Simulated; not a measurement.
# LaZn: crystal structure

LaZn (space group Pm3̄m, No. 221), with a = 3.691 Å. Cell and atoms were relaxed with PBEsol.

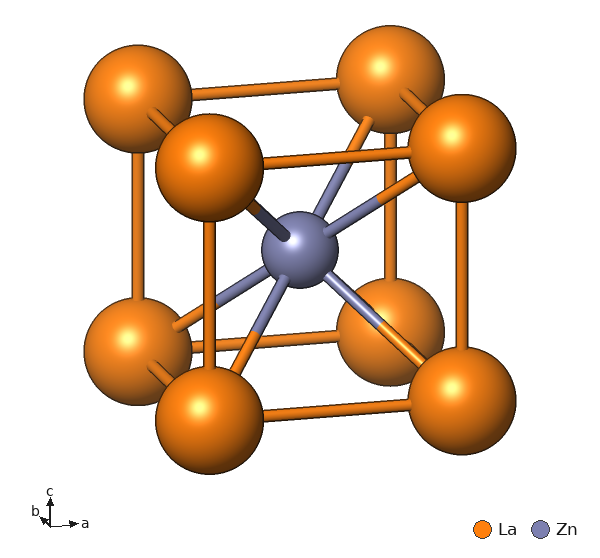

The picture shows more atoms than one cell owns: a corner is shared by eight cells, an edge by four and a face by two. That gives:

| element | place | drawn | share of each | atoms |
| --- | --- | --- | --- | --- |
| La | at a corner | 8 | 1/8 | 1 |
| Zn | inside | 1 | 1 | 1 |

So the cell holds 1 La and 1 Zn, which is one formula unit of LaZn.

Its volume is 50.26 Å³ and the atoms in it weigh 204.29 u, so the density is 204.29 × 1.6605 / 50.26 = 6.75 g/cm³.

The structure is taken as given: this run doesn't tell whether it is the form that the compound takes at room conditions.

Cost of the run (cell relaxation, PBEsol, LaZn, 2 atoms, k-mesh 10×10×10, cutoff 420 eV): 17 s of wall time on 1 thread of Intel Xeon Platinum 8375C at 2.90GHz (Ice Lake), shared host.
